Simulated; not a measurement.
# MgH2S2 (model structure): what the settings do to the optical spectrum

Settings are changed, step by step, from a base run on MgH2S2 (model structure). The structure is a model built here, which may or may not match a known phase.

Main program and level: unnamed code; DFT, PBE, plane-wave PAW, default files, scalar-relativistic, independent-particle optical response without local fields.

**1. The starting structure**

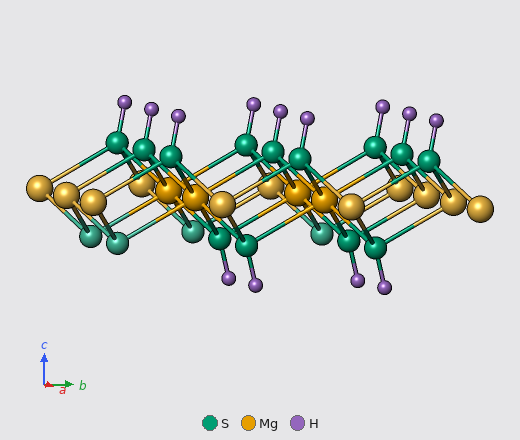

Start, viewed from the side, with the c axis up; sulfur teal, magnesium orange, hydrogen purple. 2×2×1 cells are drawn. Some periodic images of atoms are drawn too.

The cell holds 5 atoms: 2 S, 1 Mg and 2 H. Cell: a = 3.847 Å, b = 3.847 Å, c = 33.406 Å, α = 90.0°, β = 90.0°, γ = 59.8°. All O replaced by S in a single layer of MgH2O2. Vacuum lies along c. The height across the vacuum is the one that the program set for its solve, not the one typed.

**2. Relaxation**

Spectra hang on bond lengths, so the cell is first brought to its minimum.

This step: DFT, PBE, plane-wave PAW, default files, scalar-relativistic, relaxation.

Input file input.yaml:

```yaml
crystal:
  lattice:
    - [3.84733118, 0.0, 0.0]
    - [1.93641195, 3.32449484, 0.0]
    - [0.0, 0.0, 19.97103023]
  atoms:
    - { symbol: S, position: [0.0, 0.0, 0.5635477] }
    - { symbol: S, position: [0.65815421, 0.65815421, 0.4364523] }
    - { symbol: Mg, position: [0.32734111, 0.33081311, 0.5] }
    - { symbol: H, position: [0.91421383, 0.07616783, 0.62025339] }
    - { symbol: H, position: [0.58198638, 0.74394038, 0.37974661] }
  periodic: [true, true, false]
kpoints:
  mp_grid: { grid: [8, 8, 1] }
scf:
  occupations: { method: fermi_dirac, width: 0.05 }
hamiltonian:
  xc: pbe
  pseudopotentials: { kind: paw }
output:
  forces: true
  stress: true
relax:
  f_tol: 0.02
  max_steps: 50
  cell: {}
```

Run with:

```console
> dft run input.yaml --threads 4 --pin off --max-ram 8192MiB --backend cpu --events-out ev --progress --plain --runs-dir out
```

Numbers of over 12 decimals in the logs are rounded to 6 here.

The log of the run:

```text
[...]
cell:  # Å, volume = 462.9175 Å³
    - [4.001991, -0.00440854, 0]
    - [2.010445, 3.460356, 0]
    - [0, 0, 33.406336]
  atoms:
    - { symbol: S, position: [-0.036848, 0.028751, 0.335810] }
    - { symbol: S, position: [0.629403, 0.695002, 0.262011] }
    - { symbol: Mg, position: [0.296246, 0.361908, 0.298911] }
    - { symbol: H, position: [0.962912, 0.028171, 0.376232] }
    - { symbol: H, position: [0.629983, 0.695243, 0.221589] }
[key lines of the parts left out:]
SCF converged after 6 iterations
Free energy (F): -3762.782761 eV
Fermi energy:    -3.149450 eV
P = ½ c Tr σ = 0.0057 N/m
```

It took 27 s on 4 threads of INTEL XEON PLATINUM 8581C at 2.10GHz (Emerald Rapids), shared host; peak memory 0.73 GiB.

With the open boundary the program solves in a cell lengthened to 33.4 Å along the normal; volumes below are of that cell.

Step by step:

```
step  energy less that of the first step (eV)  largest force component (eV/Å)  volume (Å³)
   1                                   0.0000                          6.7791       427.28
   2                                  -1.0028                          1.8808       437.83
   3                                  -1.0399                          1.2794       446.18
   4                                  -1.1311                          0.3085       459.77
   5                                  -1.1519                          0.1462       462.17
   6                                  -1.1528                          0.0330       462.01
   7                                  -1.1528                          0.0093       462.28
  8*                                  -1.1558                          0.0081       462.28
   9                                  -1.1559                          0.0007       462.92
 10*                                  -1.1559                          0.0007       462.92
```

Relaxation steps marked * repeat the geometry before them on a plane-wave basis chosen anew for their cell, so energy and pressure can jump there.

The run keeps the 2 symmetry operations that it works with, so distortions that break them were not tested.

| cell as run | before | after | change |
| --- | --- | --- | --- |
| a (Å) | 3.847 | 4.002 | +4.0 % |
| b (Å) | 3.847 | 4.002 | +4.0 % |
| γ (°) | 59.78 | 59.91 | +0.2 % |

The atoms that moved most (Å, along periodic axes as changes of fractional coordinates times the final cell, across vacuum about the mean position):

| atom | dx | dy | dz | length |
| --- | --- | --- | --- | --- |
| H4 | 0.098 | -0.166 | 0.181 | 0.265 |
| H5 | 0.094 | -0.169 | -0.181 | 0.265 |
| S2 | -0.041 | 0.128 | 0.036 | 0.139 |
| S1 | -0.090 | 0.100 | -0.036 | 0.139 |
| Mg3 | -0.062 | 0.108 | 0.000 | 0.124 |

Final coordinates:

```cif
data_structure
_symmetry_space_group_name_H-M 'P 1'
_symmetry_Int_Tables_number 1
_cell_length_a 4.0020
_cell_length_b 4.0020
_cell_length_c 33.4063
_cell_angle_alpha 90.000
_cell_angle_beta 90.000
_cell_angle_gamma 59.907
_cell_volume 462.92
loop_
_atom_site_label
_atom_site_type_symbol
_atom_site_fract_x
_atom_site_fract_y
_atom_site_fract_z
_atom_site_occupancy
S1 S 0.96315 0.02875 0.33581 1
S2 S 0.62940 0.69500 0.26201 1
Mg3 Mg 0.29625 0.36191 0.29891 1
H4 H 0.96291 0.02817 0.37623 1
H5 H 0.62998 0.69524 0.22159 1
```

The relaxation ends with a largest force component of 7.2e-4 eV/Å.

**3. Spectrum**

The spectrum is a sum over vertical transitions between filled and empty bands at the fixed density, so many empty bands are needed.

This step: DFT, PBE, plane-wave PAW, default files, scalar-relativistic, independent-particle optical response without local fields.

Input file input.yaml:

```yaml
crystal:
  lattice:
    - [4.0019911429, -0.0044085401, 0.0]
    - [2.0104448883, 3.4603560358, 0.0]
    - [0.0, 0.0, 20.17]
  atoms:
    - { symbol: S, position: [-0.036848222, 0.0287509471, 0.5611142134] }
    - { symbol: S, position: [0.6294032649, 0.695002434, 0.4388857866] }
    - { symbol: Mg, position: [0.2962460041, 0.3619082079, 0.5] }
    - { symbol: H, position: [0.9629116764, 0.0281714055, 0.6280625811] }
    - { symbol: H, position: [0.6299828065, 0.6952425356, 0.3719374189] }
kpoints:
  mp_grid: { grid: [8, 8, 1] }
scf:
  occupations: { method: fixed }
hamiltonian:
  xc: pbe
  pseudopotentials: { kind: paw }
output:
  optics:
    e_range: [0, 12]
    de: 0.05
    sigma: 0.15
    nscf_kmesh: { grid: [12, 12, 1] }
    bands: { spectra_wanted_up_to: 12 }
```

The log of the run:

```text
[...]
Crystal: 5 atoms, lattice volume = 279.499 Å³
Basis set: ecut = 420 eV, 5503 PW (Γ)
Bands: 17, of which v1, the nominal top of the filled ones, is band 12 counted from 1 (11 counted from 0)
[...]
k-points: 21 of 64 (time reversal used)
[...]
SCF 1 converged in 9 iterations: F = -3762.782813 eV  dr2 = 2.26e-12
[...]
SCF converged after 9 iterations
Free energy (F): -3762.782813 eV
[...]
Fermi energy:    -2.816503 eV
[...]
(head of the table of spectra)
# eps_inf(xx yy zz) = 1.902080 1.902018 1.902113
# eps_inf_bands = all
# eps_inf_summed_bands(xx yy zz) = 1.889607 1.889539 1.894571
# eps_inf_completed(xx yy zz) = 1.902080 1.902018 1.902113
# k_sum = mesh_cells
# eps2_relative_error = 0.0007
# eps_inf_relative_error = 0.0041
# f_sum_n_eff(xx yy zz) = 13.218336 13.217307 14.082967 of n_electrons = 24.000000
# f_sum_n_eff_momentum_only(xx yy zz) = 16.133083 16.130945 17.433686
# n_bands = 51
# n_bands_set_by = photon_energy
# valid_up_to_ev = 16.069185
# evaluated_top_ev = 93.200000
# all_electron_strengths = true
# band_completion = completed
# lanczos_steps = 8
# wanted_up_to_ev = 12.000000
# change_inside_cells = 0.0002 (estimated)
```

It took 26 s on 4 threads; peak memory 1.2 GiB; 97 s of CPU time.

This step gave:

* static polarisability along x: 1.448 Å
* onset (0.5 % absorbance, or the direct gap if higher): 3.541 eV
* strongest absorbance peak: 6.124 eV
* peak absorbance: 16.21 %
* least direct gap on the mesh: 3.541 eV
* bands summed: 51
* spectra valid up to: 16.07 eV
* program's estimate of the k-sum error in Im epsilon: 0.07 %
* electrons in the f-sum: 13.22

The absorbance of the free sheet, E ∥ x or y has structure finer than the step of the table below, so its rows give means over 0.5 eV, whole bins alone (the curve runs from 0 to 12 eV). Peaks (eV: height): 6.10: 16.1, 7.35: 12.6, 8.25: 12.9, 10.35: 9.05.

The absorbance of the free sheet, E ∥ x or y by photon energy; means over each step:

```
photon energy (eV)  absorbance of the free sheet, E ∥ x or y (%)
               3.0                                        3.0e-4
               3.5                                         0.638
               4.0                                          1.12
               4.5                                          1.14
               5.0                                          3.79
               5.5                                          5.43
               6.0                                          12.2
               6.5                                          12.4
               7.0                                          9.06
               7.5                                          11.3
               8.0                                          10.2
               8.5                                          11.6
               9.0                                          9.93
               9.5                                          7.83
              10.0                                          7.07
              10.5                                          8.23
              11.0                                          6.52
              11.5                                          6.58
```

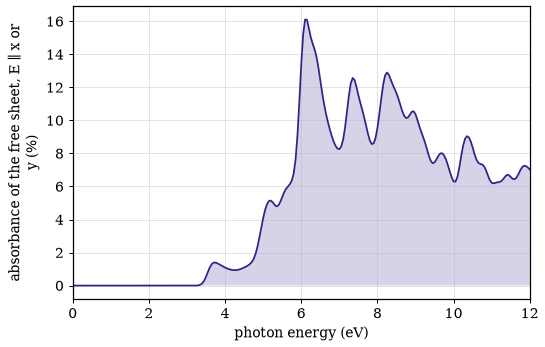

Absorbance of the free sheet, E ∥ x or y against photon energy.

**4. Functional r2SCAN**

The geometry of step 3 again, with the functional and the cutoff changed.

One rung up from the GGA: a meta-GGA.

This step: DFT, r2SCAN, plane-wave PAW, default files, scalar-relativistic, independent-particle optical response without local fields.

Changes to input.yaml since step 3:

```diff
@@ -16,3 +16,3 @@
 hamiltonian:
-  xc: pbe
+  xc: r2scan
   pseudopotentials: { kind: paw }
```

Total energies of two functionals don't compare. The cutoff isn't typed and follows the default for these files.

The log of the run:

```text
[...]
Crystal: 5 atoms, lattice volume = 279.499 Å³
Basis set: ecut = 500 eV, 7159 PW (Γ), exchange–correlation on 120×120×600 points (64 copies of the dense FFT grid, shifted against one another)
Bands: 17, of which v1, the nominal top of the filled ones, is band 12 counted from 1 (11 counted from 0)
[...]
k-points: 21 of 64 (time reversal used)
[...]
SCF 1 converged in 9 iterations: F = -3773.515139 eV  dr2 = 8.43e-12
[...]
SCF converged after 9 iterations
Free energy (F): -3773.515139 eV
[...]
Fermi energy:    -3.057131 eV
[...]
(head of the table of spectra)
# eps_inf(xx yy zz) = 1.785690 1.785604 1.801392
# eps_inf_bands = all
# eps_inf_summed_bands(xx yy zz) = 1.772300 1.772189 1.793492
# eps_inf_completed(xx yy zz) = 1.785690 1.785604 1.801392
# k_sum = mesh_cells
# eps2_relative_error = 0.0007
# eps_inf_relative_error = 0.0045
# f_sum_n_eff(xx yy zz) = 13.782649 13.781677 14.757591 of n_electrons = 24.000000
# f_sum_n_eff_momentum_only(xx yy zz) = 15.135941 15.134288 16.409428
# n_bands = 49
# n_bands_set_by = photon_energy
# valid_up_to_ev = 16.514915
# evaluated_top_ev = 96.600000
# all_electron_strengths = true
# band_completion = completed
# lanczos_steps = 8
# wanted_up_to_ev = 12.000000
# change_inside_cells = 0.0004 (estimated)
```

It took 58 s on 4 threads; peak memory 1.7 GiB.

Read-outs, printed or worked out from the files:

```
static polarisability along x                         : 1.261 Å
onset (0.5 % absorbance, or the direct gap if higher) : 4.300 eV
strongest absorbance peak                             : 6.686 eV
peak absorbance                                       : 16.33 %
least direct gap on the mesh                          : 4.300 eV
bands summed                                          : 49
spectra valid up to                                   : 16.51 eV
electrons in the f-sum                                : 13.78
```

The absorbance of the free sheet has structure finer than the step of the table below, so its rows give means over 0.5 eV, whole bins alone (the curve runs from 0 to 12 eV). Peaks (eV: height): base run 6.10: 16.1, 7.35: 12.6, 8.25: 12.9, 10.35: 9.05; functional r2SCAN 6.70: 16.3, 7.95: 12.7, 8.95: 13.1, 11.15: 9.74.

The runs together. Table of absorbance of the free sheet by photon energy; means over each step:

```
photon energy (eV)  base run (%)  functional r2SCAN (%)
               3.0        3.0e-4                      0
               3.5         0.638                      0
               4.0          1.12                 0.0616
               4.5          1.14                   1.04
               5.0          3.79                  0.969
               5.5          5.43                   3.12
               6.0          12.2                   5.37
               6.5          12.4                   11.0
               7.0          9.06                   12.7
               7.5          11.3                   9.34
               8.0          10.2                   11.5
               8.5          11.6                   9.51
               9.0          9.93                   12.5
               9.5          7.83                   11.2
              10.0          7.07                   8.23
              10.5          8.23                   7.60
              11.0          6.52                   8.27
              11.5          6.58                   7.76
```

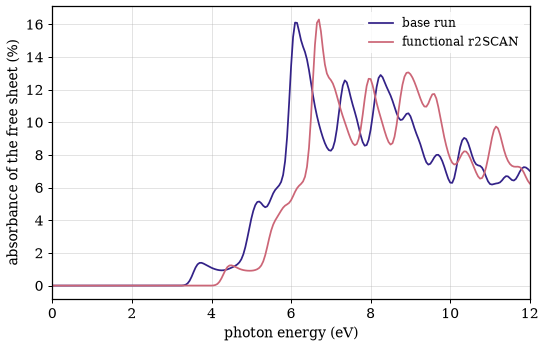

Absorbance of the free sheet against photon energy.

The static polarisability goes from 1.45 to 1.26 Å, the least direct gap goes from 3.54 to 4.30 eV, the onset goes from 3.54 to 4.30 eV and the strongest peak goes from 6.12 to 6.69 eV, at 2.2 times the base run's time.

**5. Scissors of 0.8 eV**

A scissors shift moves all empty bands up rigidly, as a cheap stand-in for the quasiparticle correction.

This step: DFT, PBE, plane-wave PAW, default files, scalar-relativistic, independent-particle optical response without local fields.

Changes to input.yaml since step 4:

```diff
@@ -16,3 +16,3 @@
 hamiltonian:
-  xc: r2scan
+  xc: pbe
   pseudopotentials: { kind: paw }
@@ -23,2 +23,3 @@
     sigma: 0.15
+    scissors: 0.8
     nscf_kmesh: { grid: [12, 12, 1] }
```

The log of the run:

```text
[...]
Crystal: 5 atoms, lattice volume = 279.499 Å³
Basis set: ecut = 420 eV, 5503 PW (Γ)
Bands: 17, of which v1, the nominal top of the filled ones, is band 12 counted from 1 (11 counted from 0)
[...]
k-points: 21 of 64 (time reversal used)
[...]
SCF 1 converged in 9 iterations: F = -3762.782813 eV  dr2 = 2.26e-12
[...]
SCF converged after 9 iterations
Free energy (F): -3762.782813 eV
[...]
Fermi energy:    -2.816503 eV
[...]
(head of the table of spectra)
# eps_inf(xx yy zz) = 1.812493 1.812421 1.821305
# eps_inf_bands = all
# eps_inf_summed_bands(xx yy zz) = 1.798091 1.798019 1.812921
# eps_inf_completed(xx yy zz) = 1.812493 1.812421 1.821305
# k_sum = mesh_cells
# eps2_relative_error = 0.0007
# eps_inf_relative_error = 0.0043
# f_sum_n_eff(xx yy zz) = 12.990751 12.989814 13.950430 of n_electrons = 24.000000
# f_sum_n_eff_momentum_only(xx yy zz) = 15.852800 15.852225 17.291015
# n_bands = 47
# n_bands_set_by = photon_energy
# valid_up_to_ev = 16.109759
# evaluated_top_ev = 93.350000
# all_electron_strengths = true
# band_completion = completed
# lanczos_steps = 8
# wanted_up_to_ev = 12.000000
# change_inside_cells = 0.0004 (estimated)
```

Wall time 23 s (4 threads); peak memory 1.2 GiB; 86 s of CPU time.

This step gave:

* static polarisability along x: 1.304 Å
* onset (0.5 % absorbance, or the direct gap if higher): 4.341 eV
* strongest absorbance peak: 6.924 eV
* peak absorbance: 17.90 %
* least direct gap on the mesh: 4.341 eV
* bands summed: 47
* spectra valid up to: 16.11 eV
* electrons in the f-sum: 12.99

The absorbance of the free sheet has structure finer than the step of the table below, so its rows give means over 1 eV, whole bins alone (the curve runs from 0 to 12 eV). Peaks (eV: height): base run 6.1: 16.1, 7.3: 12.6, 8.2: 12.9, 10.3: 9.05; scissors of 0.8 eV 6.9: 17.8, 8.2: 13.7, 9.1: 14.0, 11.2: 9.67.

The runs together. Absorbance of the free sheet against photon energy; means over each step:

```
photon energy (eV)  base run (%)  scissors of 0.8 eV (%)
                 2             0                       0
                 3        0.0389                       0
                 4          1.09                   0.304
                 5          3.46                    1.34
                 6          11.0                    5.00
                 7          10.3                    13.4
                 8          10.8                    11.2
                 9          9.62                    11.8
                10          7.70                    9.70
                11          6.82                    8.23
```

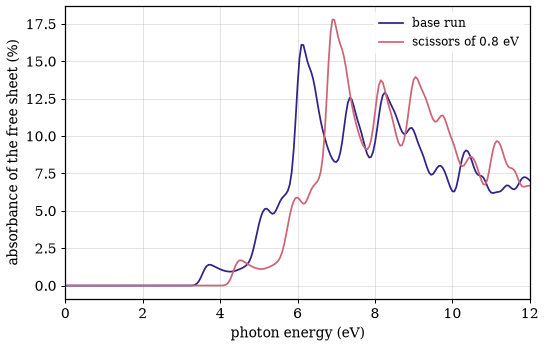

Absorbance of the free sheet against photon energy.

The static polarisability goes from 1.45 to 1.30 Å, the least direct gap goes from 3.54 to 4.34 eV, the onset goes from 3.54 to 4.34 eV and the strongest peak goes from 6.12 to 6.92 eV, at about the same cost.

**6. One more variant**

In this try the input is made faulty on purpose, to show what that does.

Changes to input.yaml since step 5:

```diff
@@ -15,2 +15,3 @@
   occupations: { method: fixed }
+  max_iter: 60
 hamiltonian:
@@ -20,6 +21,5 @@
   optics:
-    e_range: [0, 12]
+    e_range: [10, 10]
     de: 0.05
     sigma: 0.15
-    scissors: 0.8
     nscf_kmesh: { grid: [12, 12, 1] }
```

The log of the run:

```text
Error: invalid value for `output.optics.e_range`: [10, 10] eV must be finite with min < max
```

The job ended after 0.05 s (4 threads; peak memory 0.096 GiB).

The run ended with an error.

The program's message: “Error: invalid value for `output.optics.e_range`: [10, 10] eV must be finite with min < max”

The change that led to it: output.optics.e_range = [10, 10].

The base run's input doesn't have this fault.

[end of part 1 of 2]

[Logs are printed without paths, hosts, clocks, repeated set-up lines and the standing remarks that a program may print on its own settings, such as how far it seeks lower states.]

[Hosts, paths, dates, database ids (printed as entryN), source tags and the programs' standing remarks are cut or masked in the printed files.]
